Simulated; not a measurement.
# Sc: vibrational heat capacity

Sc, cubic, space group Fm3̄m (No. 225); a = 4.550 Å. The phonons behind the curve were computed with PBEsol from force constants that density-functional perturbation theory gave on 4 × 4 × 4 wavevectors (a plane-wave cutoff of 420 eV and 16 × 16 × 16 k-points), at the computed lattice constants.

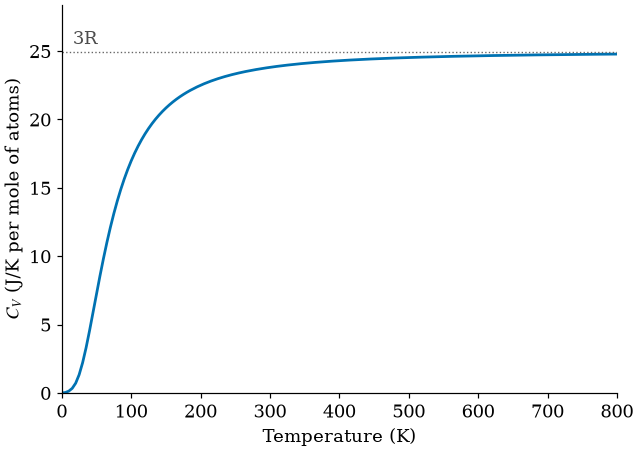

At 300 K the heat capacity is 23.8 J/K per mole of atoms, 95 % of the classical 3R = 24.9. Half of 3R is reached at 72 K and 90 % at 198 K. The highest phonon frequency is 211 cm⁻¹, which corresponds to 304 K: far below that temperature the stiffest modes are hardly excited. All of this is harmonic, at constant volume.

Sc normally takes another structure (P6₃/mmc).

The underlying crystal structure is not the ambient form of Sc, or its cell was measured under non-ambient conditions.

Run time: 79 s on 4 threads of Arm Neoverse V2, shared host (DFPT phonons, PBEsol, Sc, 1 atom, k-mesh 16×16×16, cutoff 420 eV, q-mesh 4×4×4).
